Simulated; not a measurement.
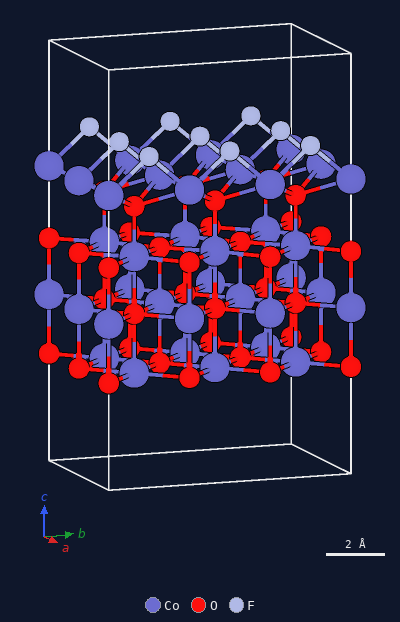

The structure as given in the input (ball-and-stick view of the 2 × 3 repeat of the cell, with the vacuum cut short, seen slightly off an axis). An atom can appear more than once, as a periodic image.

Single-point calculation, with input and output: Co4O4F (part 1 of 3)

Co4O4F (slab, 9 atoms in the cell), computed with DFT, PBE, dispersion d4, plane waves, PAW, spin-polarised.

The structure derives from an entry of the Crystallography Open Database. Figures and captions count atoms from 1; the log counts them from 0 in places.

## Input
```yaml
crystal:
  lattice:
    - [3.0160003058, 0.0, 0.0]
    - [0.0, 3.0160003058, 0.0]
    - [0.0, 0.0, 25.3217498647]
  atoms:
    - { symbol: Co, position: [0.5, 0.5, 0.3356798028], spin: 2.66 }
    - { symbol: O, position: [0.0, 0.0, 0.3356798028], spin: 0.32 }
    - { symbol: Co, position: [0.0, 0.0, 0.4188987732], spin: 2.8 }
    - { symbol: O, position: [0.5, 0.5, 0.4188987732], spin: 0.39 }
    - { symbol: Co, position: [0.5, 0.5, 0.4996250777], spin: 2.71 }
    - { symbol: O, position: [0.0, 0.0, 0.4981701945], spin: 0.39 }
    - { symbol: Co, position: [0.0, 0.0, 0.5999716726], spin: 2.65 }
    - { symbol: O, position: [0.5, 0.5, 0.5706703409], spin: 0.35 }
    - { symbol: F, position: [0.0, 0.5, 0.6509905332], spin: 1.0 }
kpoints:
  mp_grid: { grid: [10, 10, 1] }
hamiltonian:
  xc: pbe
  dispersion: d4
scf:
  occupations: { method: gaussian, width: 0.1 }
  convergence: { dr2_threshold: 1.0e-11 }
output:
  forces: true
  eigenvalues: true
magnetization:
  spin_polarized: true
efield:
  axis: 3
  dipole_correction: true
  ramp_width: 0.04
```

Launched with:
```bash
dft run input.yaml --threads 2 --pin off --max-ram 5120MiB --backend cpu --events-out ev --progress --plain --runs-dir out
```

## What the program printed
```
Engine: dft, aarch64-unknown-linux-gnu
Pseudopotentials: kind: paw
Pseudopotential: Co, paw, valence charge 17, recommended cutoff 420 eV (normal), Co.paw
Pseudopotential: O, paw, valence charge 6, recommended cutoff 420 eV (normal), O.paw
Pseudopotential: F, paw, valence charge 7, recommended cutoff 420 eV (normal), F.paw
Functional definition: PBE
  parameter kappa = 0.804
  parameter beta = 0.06672455060314922
  exchange = pbe_x(kappa = kappa, mu = beta*pi^2/3)
  correlation = pbe_c(beta = beta)
Crystal: 9 atoms, lattice volume = 230.333 Å³
Basis set: ecut = 420 eV, 4421 PW (Γ), exchange–correlation on 48×48×360 points (8 copies of the dense FFT grid, shifted against one another)
Bands: 68, of which v1, the nominal top of the filled ones, is band 50 counted from 1 (49 counted from 0)
Symmetry: 4 space group operations
k-points: 36 of 100
Non-local potential: Co, projectors of the file, l = 0: 3, l = 1: 2, l = 2: 3, l = 3: 1
Non-local potential: O, projectors of the file, l = 0: 2, l = 1: 2, l = 2: 1
Non-local potential: F, projectors of the file, l = 0: 2, l = 1: 2, l = 2: 1
PAW form: soft (Blöchl's): semilocal exchange-correlation on the pseudo side does not see the compensation charge
PAW one-centre angular grid: Co, 590 points (default); XC on 64 Gauss nodes
PAW one-centre angular grid: O, 110 points (default); XC on 64 Gauss nodes
PAW one-centre angular grid: F, 110 points (default); XC on 64 Gauss nodes
Initial density: superposition of atomic densities (neutral atoms: chi_scale 0, normalization atom)
Starting moments: Σ|m| = 13.27 μB on 9 of 9 sites
Initial wavefunctions: pseudopotential atomic-orbital guess
Functional: x = pbe(κ = 0.804, μ = 0.2195149727645171), c = pbe(β = 0.06672455060314922)
```

Run time: the run behind this (9 atoms in its input) took 5.9 min (wall time) on 2 threads of Arm Neoverse V1, with a peak memory of 2.5 GiB. The host was shared with other jobs. The program was a development build.
